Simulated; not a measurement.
**Sn: response to strain, displacements and fields**

The task, for Sn: follow the modes with volume, compute the optical spectrum and derive Seebeck coefficients and conductivity over τ.

Program: an electronic-structure code. Level of theory: DFT PBE, scalar-relativistic, plane waves, PAW. These are calculated values, not measurements.

5 further runs of the same task are left out: 1 that didn't finish, 4 set aside as unsound or not needed.

## (1) The system as given

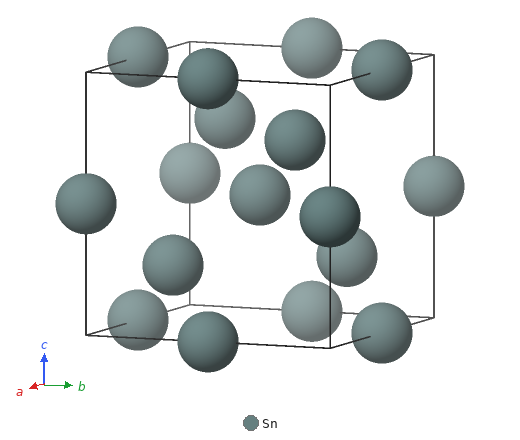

Start, viewed slightly off an axis; tin teal. The cell drawn here is the conventional one.

Coordinates:

```cif
data_structure
_symmetry_space_group_name_H-M 'P 1'
_symmetry_Int_Tables_number 1
_cell_length_a 4.7086
_cell_length_b 4.7086
_cell_length_c 4.7086
_cell_angle_alpha 60.000
_cell_angle_beta 60.000
_cell_angle_gamma 60.000
_cell_volume 73.82
loop_
_atom_site_label
_atom_site_type_symbol
_atom_site_fract_x
_atom_site_fract_y
_atom_site_fract_z
_atom_site_occupancy
Sn1 Sn 0.50000 0.50000 0.50000 1
Sn2 Sn 0.75000 0.75000 0.75000 1
```

It is the result of an earlier relaxation at this level (volume 36.91 Å³/atom; gap on the mesh: none (metal)).

## (2) Phonons at Γ, at rest

File input.yaml:

```yaml
crystal:
  lattice:
    - [0.0, 3.3294686076, 3.3294686076]
    - [3.3294686076, 0.0, 3.3294686076]
    - [3.3294686076, 3.3294686076, 0.0]
  atoms:
    - { symbol: Sn, position: [0.5, 0.5, 0.5] }
    - { symbol: Sn, position: [0.75, 0.75, 0.75] }
basis:
  ecutwfc: 420
kpoints:
  mp_grid: { grid: [12, 12, 12] }
hamiltonian:
  xc: pbe
scf:
  occupations: { method: fermi_dirac, width: 0.15 }
output:
  eigenvalues: true
phonons:
  method: dfpt
  eigenvectors: true
```

The run is started by

```bash
$ dft run input.yaml --threads 1 --pin off --max-ram 3072MiB --backend cpu --events-out ev --progress --plain --runs-dir out
```

Standard output, shortened:

```text
Warning: RAYON_NUM_THREADS=1 ignored (pool sized by the plan → 1); use --threads N
zone centre: on kpoints.mp_grid the ground state, and the responses unless they are solved on pairs of k-points, stand on 163 of the mesh's 1728 k-points, reduced under 8 symmetry operations, with k and −k counted as one. Each operation leaves every solved displacement unchanged or reverses it
[...]
Pseudopotentials: kind: paw
Pseudopotential: Sn, paw, valence charge 14, recommended cutoff 420 eV (normal), Sn.paw
Functional definition: PBE
[...]
Crystal: 2 atoms, lattice volume = 73.817 Å³
Basis set: ecut = 420 eV, 1459 PW (Γ), exchange–correlation on 64×64×64 points (8 copies of the dense FFT grid, shifted against one another)
Bands: 18, of which v1, the nominal top of the filled ones, is band 14 counted from 1 (13 counted from 0)
Symmetry: 48 space group operations
k-points: 163 of 1728 (irreducible under 8 space group operations, time reversal used)
[...]
SCF iter   1: F=—  HF=-12048.433441 eV  |F-HF|=—  |Δ(HF+E_count)|=         —  Δρ=8.53e-4  dr2=1.14e-3  ethr=1.77e-3  ⟨swp⟩=5.5  Hψ=14730  notcnv=0
[...]
SCF iter  10: F=-12048.432691 eV  HF=-12048.432691 eV  |F-HF|=1.82e-12  |Δ(HF+E_count)|=  1.09e-11  Δρ=1.79e-8  dr2=2.36e-13  ethr=1.00e-12  ⟨swp⟩=6.5  Hψ=13604  notcnv=0
[...]
SCF converged after 10 iterations
Free energy (F): -12048.432691 eV
[...]
E sigma→0 (E₀):  -12048.423645 eV
Entropy (-TS):   -0.018092 eV (-9.046 meV/atom)
Fermi energy:    6.913709 eV
[...]
--- Band table (eV; the first three rows and the last of 163) ---
  k-point 0: bands = ["-14.6652", "-14.6652", "-14.6652", "-14.6157", "-14.6157", "-14.3639", "-14.3639", "-14.3639", "-14.3626", "-14.3626", "-3.2258", "5.7254", "6.9703", "6.9703", "6.9703", "9.0317", "9.0317", "9.0317"]
[...]
--- Phonons (Γ-DFPT): 1 representative perturbation + reference, on 163 of 1728 k-points (Σ response iterations 3) ---
  k mesh reduced under 8 symmetry operations, with k and −k counted as one. Each operation leaves every solved displacement unchanged or reverses it
  ASR residual: 3.513e-5 → 0.000e0 eV/Å²; symmetrization residual: 4.252e-12 eV/Å²
  ASR residual per site (eV/Å²): 3.51e-5 3.51e-5
  Γ frequencies (cm⁻¹): 0.00 0.00 0.00 173.02 173.02 173.02
  non-analytic LO–TO correction: not included (Born effective charges unavailable; polar crystals: no LO–TO splitting at Γ)
```

Wall time 30 s (1 thread of Intel Xeon Platinum 8488C (Sapphire Rapids), shared host); peak memory 0.98 GiB.

The optical modes at Γ, the three translations left out (i: imaginary):

| cm⁻¹ | meV | modes |
| --- | --- | --- |
| 173 | 21.5 | 3 |

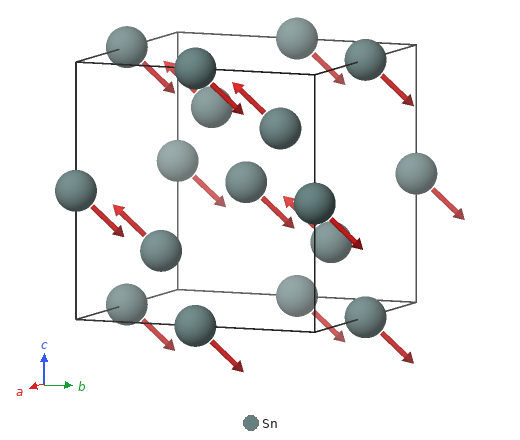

Displacements in the lowest optical mode (173 cm⁻¹), as red arrows in proportion to each atom's move. It is one member of a degenerate level, so its direction within the level is arbitrary.

## (3) The cell at 0.98 of its volume

File input.yaml:

```yaml
crystal:
  lattice:
    - [0.0, 3.3071225074, 3.3071225074]
    - [3.3071225074, 0.0, 3.3071225074]
    - [3.3071225074, 3.3071225074, 0.0]
  atoms:
    - { symbol: Sn, position: [0.5, 0.5, 0.5] }
    - { symbol: Sn, position: [0.75, 0.75, 0.75] }
basis:
  ecutwfc: 420
kpoints:
  mp_grid: { grid: [12, 12, 12] }
hamiltonian:
  xc: pbe
scf:
  occupations: { method: fermi_dirac, width: 0.15 }
output:
  forces: true
  stress: true
  eigenvalues: true
```

The run is started by

```bash
$ dft run input.yaml --threads 1 --pin off --max-ram 3072MiB --backend cpu --events-out ev --progress --plain --runs-dir out
```

Standard output, shortened:

```text
Warning: RAYON_NUM_THREADS=1 ignored (pool sized by the plan → 1); use --threads N
[...]
[... 3 set-up lines as earlier in the session ...]
[...]
Crystal: 2 atoms, lattice volume = 72.340 Å³
Basis set: ecut = 420 eV, 1411 PW (Γ), exchange–correlation on 64×64×64 points (8 copies of the dense FFT grid, shifted against one another)
Bands: 18, of which v1, the nominal top of the filled ones, is band 14 counted from 1 (13 counted from 0)
[... 1 set-up line as earlier in the session ...]
Space group: Fd-3m (ITA 227), of the structure as read, at distance tolerance 4.2e-5 Å
k-points: 72 of 1728
[...]
SCF iter   1: F=—  HF=-12048.430046 eV  |F-HF|=—  |Δ(HF+E_count)|=         —  Δρ=8.29e-4  dr2=1.02e-3  ethr=1.77e-3  ⟨swp⟩=5.5  Hψ=6504  notcnv=0
[...]
SCF iter   7: F=-12048.429298 eV  HF=-12048.429298 eV  |F-HF|=1.11e-8  |Δ(HF+E_count)|=   1.14e-7  Δρ=1.87e-6  dr2=2.21e-9  ethr=3.57e-10  ⟨swp⟩=6.7  Hψ=6367  notcnv=0
[...]
SCF converged after 7 iterations
Free energy (F): -12048.429298 eV
[...]
E sigma→0 (E₀):  -12048.420943 eV
Entropy (-TS):   -0.016711 eV (-8.355 meV/atom)
Fermi energy:    7.162507 eV
[...]
--- Forces (eV/Å), atoms counted from 1 ---
  atom   1  Sn     0.00000000    -0.00000000     0.00000000
  atom   2  Sn     0.00000000    -0.00000000     0.00000000
[...]
--- Stress (GPa, compression-positive) ---
        0.750010       0.000000      -0.000000
        0.000000       0.750010       0.000000
        0.000000      -0.000000       0.750010
  P = ⅓ Tr σ = 0.7500 GPa (7.500 kbar)
--- Band table (eV; the first three rows and the last of 72) ---
  k-point 0: bands = ["-14.4583", "-14.4583", "-14.4583", "-14.4063", "-14.4063", "-14.1404", "-14.1404", "-14.1404", "-14.1374", "-14.1374", "-3.1115", "6.0986", "7.2089", "7.2089", "7.2089", "9.2753", "9.2753", "9.2753"]
[...]
```

Run time: 3.3 s. Hardware: 1 thread of Intel Xeon Platinum 8488C (Sapphire Rapids), shared host; peak memory 0.43 GiB.

## (4) Phonons at Γ at 0.98 V

input.yaml: that of step 3 with these lines changed.

```diff
@@ -17,4 +17,5 @@
 output:
-  forces: true
-  stress: true
   eigenvalues: true
+phonons:
+  method: dfpt
+  eigenvectors: true
```

The run is started by

```bash
$ dft run input.yaml --threads 1 --pin off --max-ram 3072MiB --backend cpu --events-out ev --progress --plain --runs-dir out
```

Standard output, shortened:

```text
Warning: RAYON_NUM_THREADS=1 ignored (pool sized by the plan → 1); use --threads N
zone centre: on kpoints.mp_grid the ground state, and the responses unless they are solved on pairs of k-points, stand on 163 of the mesh's 1728 k-points, reduced under 8 symmetry operations, with k and −k counted as one. Each operation leaves every solved displacement unchanged or reverses it
[...]
[... 3 set-up lines as earlier in the session ...]
[...]
Crystal: 2 atoms, lattice volume = 72.340 Å³
Basis set: ecut = 420 eV, 1411 PW (Γ), exchange–correlation on 64×64×64 points (8 copies of the dense FFT grid, shifted against one another)
Bands: 18, of which v1, the nominal top of the filled ones, is band 14 counted from 1 (13 counted from 0)
[... 1 set-up line as earlier in the session ...]
[...]
SCF converged after 10 iterations
Free energy (F): -12048.429298 eV
[...]
E sigma→0 (E₀):  -12048.420943 eV
Entropy (-TS):   -0.016711 eV (-8.355 meV/atom)
Fermi energy:    7.162502 eV
[...]
--- Band table (eV; the first three rows and the last of 163) ---
  k-point 0: bands = ["-14.4583", "-14.4583", "-14.4583", "-14.4063", "-14.4063", "-14.1404", "-14.1404", "-14.1404", "-14.1374", "-14.1374", "-3.1115", "6.0986", "7.2089", "7.2089", "7.2089", "9.2753", "9.2753", "9.2753"]
[...]
--- Phonons (Γ-DFPT): 1 representative perturbation + reference, on 163 of 1728 k-points (Σ response iterations 3) ---
  k mesh reduced under 8 symmetry operations, with k and −k counted as one. Each operation leaves every solved displacement unchanged or reverses it
  ASR residual: 2.743e-5 → 0.000e0 eV/Å²; symmetrization residual: 2.741e-12 eV/Å²
  ASR residual per site (eV/Å²): 2.74e-5 2.74e-5
  Γ frequencies (cm⁻¹): 0.00 0.00 0.00 177.83 177.83 177.83
  non-analytic LO–TO correction: not included (Born effective charges unavailable; polar crystals: no LO–TO splitting at Γ)
```

It took 31 s on 1 thread of Intel Xeon Platinum 8488C (Sapphire Rapids), shared host; peak memory 0.98 GiB.

The optical modes at Γ, the three translations left out (i: imaginary):

| cm⁻¹ | THz | modes |
| --- | --- | --- |
| 178 | 5.33 | 3 |

## (5) The cell at 1.02 of its volume

File input.yaml:

```yaml
crystal:
  lattice:
    - [0.0, 3.3515187112, 3.3515187112]
    - [3.3515187112, 0.0, 3.3515187112]
    - [3.3515187112, 3.3515187112, 0.0]
  atoms:
    - { symbol: Sn, position: [0.5, 0.5, 0.5] }
    - { symbol: Sn, position: [0.75, 0.75, 0.75] }
basis:
  ecutwfc: 420
kpoints:
  mp_grid: { grid: [12, 12, 12] }
hamiltonian:
  xc: pbe
scf:
  occupations: { method: fermi_dirac, width: 0.15 }
output:
  forces: true
  stress: true
  eigenvalues: true
```

The run is started by

```bash
$ dft run input.yaml --threads 1 --pin off --max-ram 3072MiB --backend cpu --events-out ev --progress --plain --runs-dir out
```

Standard output, shortened:

```text
Warning: RAYON_NUM_THREADS=1 ignored (pool sized by the plan → 1); use --threads N
[...]
[... 3 set-up lines as earlier in the session ...]
[...]
Crystal: 2 atoms, lattice volume = 75.293 Å³
Basis set: ecut = 420 eV, 1459 PW (Γ), exchange–correlation on 64×64×64 points (8 copies of the dense FFT grid, shifted against one another)
Bands: 18, of which v1, the nominal top of the filled ones, is band 14 counted from 1 (13 counted from 0)
[... 2 set-up lines as earlier in the session ...]
k-points: 72 of 1728
[...]
SCF iter   1: F=—  HF=-12048.430306 eV  |F-HF|=—  |Δ(HF+E_count)|=         —  Δρ=8.76e-4  dr2=1.24e-3  ethr=1.77e-3  ⟨swp⟩=5.5  Hψ=6495  notcnv=0
[...]
SCF iter   7: F=-12048.429555 eV  HF=-12048.429555 eV  |F-HF|=1.10e-8  |Δ(HF+E_count)|=   2.85e-7  Δρ=4.04e-6  dr2=7.71e-9  ethr=3.57e-10  ⟨swp⟩=6.7  Hψ=6343  notcnv=0
[...]
SCF converged after 7 iterations
Free energy (F): -12048.429555 eV
[...]
E sigma→0 (E₀):  -12048.419778 eV
Entropy (-TS):   -0.019554 eV (-9.777 meV/atom)
Fermi energy:    6.675693 eV
[...]
--- Forces (eV/Å), atoms counted from 1 ---
  atom   1  Sn     0.00000000     0.00000000    -0.00000000
  atom   2  Sn     0.00000000     0.00000000    -0.00000000
[...]
--- Stress (GPa, compression-positive) ---
       -0.666886       0.000000       0.000000
        0.000000      -0.666886      -0.000000
       -0.000000       0.000000      -0.666886
  P = ⅓ Tr σ = -0.6669 GPa (-6.669 kbar)
--- Band table (eV; the first three rows and the last of 72) ---
  k-point 0: bands = ["-14.8651", "-14.8651", "-14.8651", "-14.8180", "-14.8180", "-14.5796", "-14.5796", "-14.5794", "-14.5794", "-14.5794", "-3.3358", "5.3668", "6.7416", "6.7416", "6.7416", "8.7974", "8.7974", "8.7974"]
[...]
```

It took 4.1 s on 1 thread of Intel Xeon Platinum 8488C (Sapphire Rapids), shared host; peak memory 0.43 GiB.

## (6) Phonons at Γ at 1.02 V

input.yaml: that of step 5 with these lines changed.

```diff
@@ -17,4 +17,5 @@
 output:
-  forces: true
-  stress: true
   eigenvalues: true
+phonons:
+  method: dfpt
+  eigenvectors: true
```

The run is started by

```bash
$ dft run input.yaml --threads 1 --pin off --max-ram 3072MiB --backend cpu --events-out ev --progress --plain --runs-dir out
```

Standard output, shortened:

```text
Warning: RAYON_NUM_THREADS=1 ignored (pool sized by the plan → 1); use --threads N
zone centre: on kpoints.mp_grid the ground state, and the responses unless they are solved on pairs of k-points, stand on 163 of the mesh's 1728 k-points, reduced under 8 symmetry operations, with k and −k counted as one. Each operation leaves every solved displacement unchanged or reverses it
[...]
[... 3 set-up lines as earlier in the session ...]
[...]
Crystal: 2 atoms, lattice volume = 75.293 Å³
Basis set: ecut = 420 eV, 1459 PW (Γ), exchange–correlation on 64×64×64 points (8 copies of the dense FFT grid, shifted against one another)
Bands: 18, of which v1, the nominal top of the filled ones, is band 14 counted from 1 (13 counted from 0)
[... 1 set-up line as earlier in the session ...]
[...]
SCF converged after 10 iterations
Free energy (F): -12048.429555 eV
[...]
E sigma→0 (E₀):  -12048.419778 eV
Entropy (-TS):   -0.019555 eV (-9.777 meV/atom)
Fermi energy:    6.675672 eV
[...]
--- Band table (eV; the first three rows and the last of 163) ---
  k-point 0: bands = ["-14.8653", "-14.8653", "-14.8653", "-14.8181", "-14.8181", "-14.5797", "-14.5797", "-14.5795", "-14.5795", "-14.5795", "-3.3359", "5.3667", "6.7416", "6.7416", "6.7416", "8.7974", "8.7974", "8.7974"]
[...]
--- Phonons (Γ-DFPT): 1 representative perturbation + reference, on 163 of 1728 k-points (Σ response iterations 3) ---
  k mesh reduced under 8 symmetry operations, with k and −k counted as one. Each operation leaves every solved displacement unchanged or reverses it
  ASR residual: 8.286e-6 → 0.000e0 eV/Å²; symmetrization residual: 1.843e-12 eV/Å²
  ASR residual per site (eV/Å²): 8.29e-6 8.29e-6
  Γ frequencies (cm⁻¹): 0.00 0.00 0.00 168.36 168.36 168.36
  non-analytic LO–TO correction: not included (Born effective charges unavailable; polar crystals: no LO–TO splitting at Γ)
```

Run time: 30 s. Hardware: 1 thread of Intel Xeon Platinum 8488C (Sapphire Rapids), shared host; peak memory 1 GiB.

Optical levels at the zone centre, without the three acoustic modes (i: imaginary):

| cm⁻¹ | meV | modes |
| --- | --- | --- |
| 168 | 20.9 | 3 |

## (7) How the modes move with volume

γ = −d ln ν / d ln V from the cells at 0.98 and 1.02 of the volume, modes matched by rank (crossings can mismatch them); frequencies in cm⁻¹:

| 0.98 V | V | 1.02 V | γ |
| --- | --- | --- | --- |
| 178 | 173 | 168 | 1.37 |

The strained cells stand under 0.75 and -0.67 GPa, so B = −dP/d ln V ≈ 35 GPa.

(Part 1 of 2 ends here.)
